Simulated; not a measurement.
**TlF: density, localisation and related maps**

```
CELL_PARAMETERS angstrom
4.22471 -4.22471 0.00000
4.22471 4.22471 0.00000
0.00000 0.00000 5.97749
ATOMIC_POSITIONS crystal
Tl 0.00000 0.00000 0.00000
Tl 0.50000 0.00000 0.50000
Tl 0.50000 0.50000 0.00000
Tl 0.00000 0.50000 0.50000
F 0.50000 0.00000 0.00000
F 0.00000 0.00000 0.50000
F 0.00000 0.50000 0.00000
F 0.50000 0.50000 0.50000
```

Space group Fm-3m.

Method: DFT PBE+D3(BJ), scalar-relativistic, plane waves, PAW.

In a PAW calculation such maps are meaningful between the atoms, not at the nuclei.

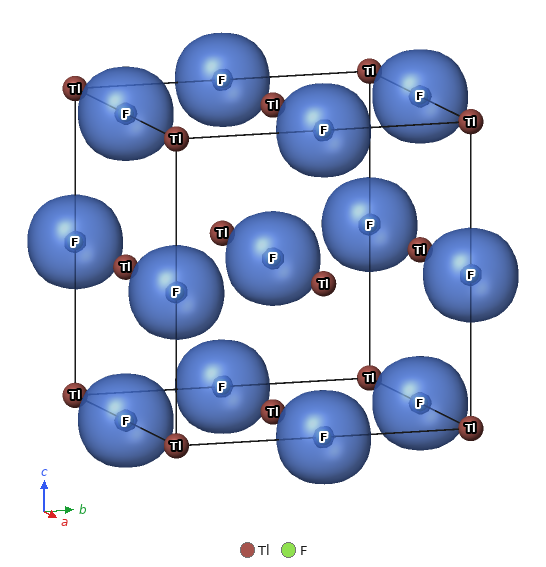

Figure 1. Isosurface of the electron localisation function at 0.6 (blue), seen slightly off an axis. Core shells and regions of very low density are left out.

> Where are the electrons localised?

The ELF exceeds this value in four regions wrapped around F (the valence shell of each), counted in one cell of 8 atoms. Any copies at cell faces, edges or corners count once. Profiles from the grid: Tl–F (2.99 Å): the ELF is about 0.10 at the midpoint; no localised pair shows between them.

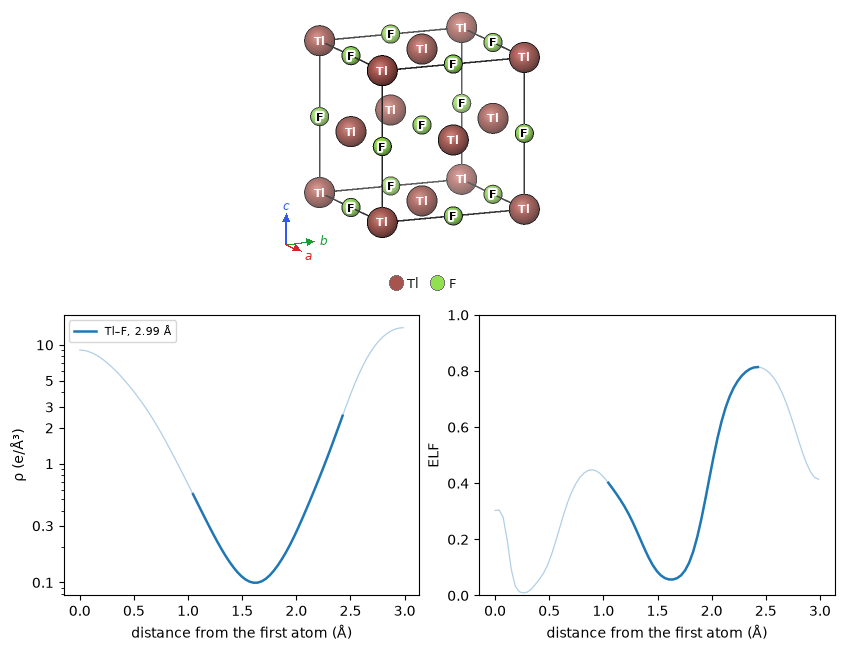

Figure 2. Valence electron density and electron localisation function along straight lines between neighbouring atoms. Thin, pale parts lie inside the atomic spheres. The structure is drawn too.

> What can be read from the curves?

Tl–F (2.99 Å): ρ at the midpoint is about 0.11 e/Å³; the ELF is about 0.10 at the midpoint; no shared electron pair shows on this line.

> Metal or insulator at this level of theory?

It is gapped, with a Kohn–Sham gap of 2.6 eV on the k-point mesh, an upper bound to the gap of this method.

The PBE+D3(BJ) cell relaxation behind this (2 atoms in its input) took 56 s on one thread of Arm Neoverse V2, with a peak memory of 0.4 GiB. Command: `dft run input.yaml --threads 1 --pin off --max-ram 2048MiB --backend cpu --events-out ev --progress --plain --runs-dir out`. The host was shared, and the program was a development build.
